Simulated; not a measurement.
# Electronic density of states of MgSe

MgSe (space group Fm3̄m, No. 225), a = 5.451 Å. Computed with PBEsol and spin–orbit coupling (a plane-wave cutoff of 420 eV and 10 × 10 × 10 k-points); the density of states was taken on 16 × 16 × 16 k-points. The curves are smoothed (Gaussian, σ = 0.18 eV). Zero is the top of the valence band. Much of the empty weight without a curve is what the projection leaves unassigned; the run counts them as Mg 3p, though other empty shells have a part in them.

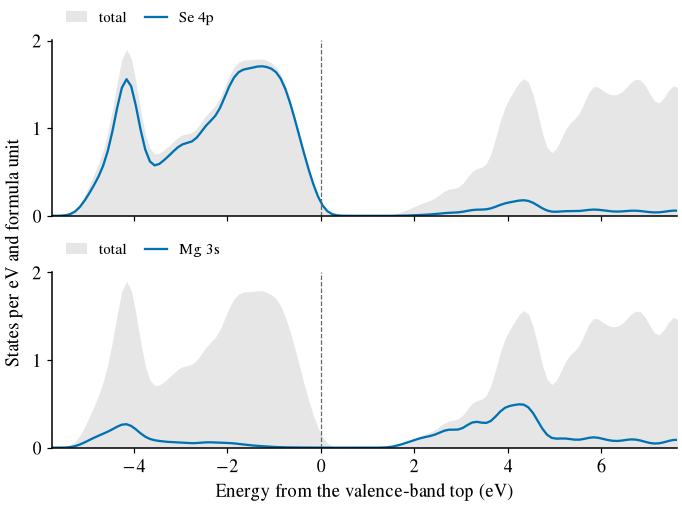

At the top of the valence band, within 1 eV of its edge, the states are almost purely Se 4p (97 %). The gap is 1.6 eV wide. The highest peak of filled states in the plot, at about −4.2 eV, is mostly Se 4p (82 %) with Mg 3s (14 %). The upper valence band spans 5.2 eV and holds 6 electrons per formula unit.

PBEsol as a rule gives too small a gap.

Cost of the run (SCF, bands and DOS, PBEsol, spin-orbit, MgSe, 2 atoms, k-mesh 10×10×10, cutoff 420 eV, dense mesh 16×16×16): 50 s of wall time on 2 threads of Arm Neoverse V1, shared host.
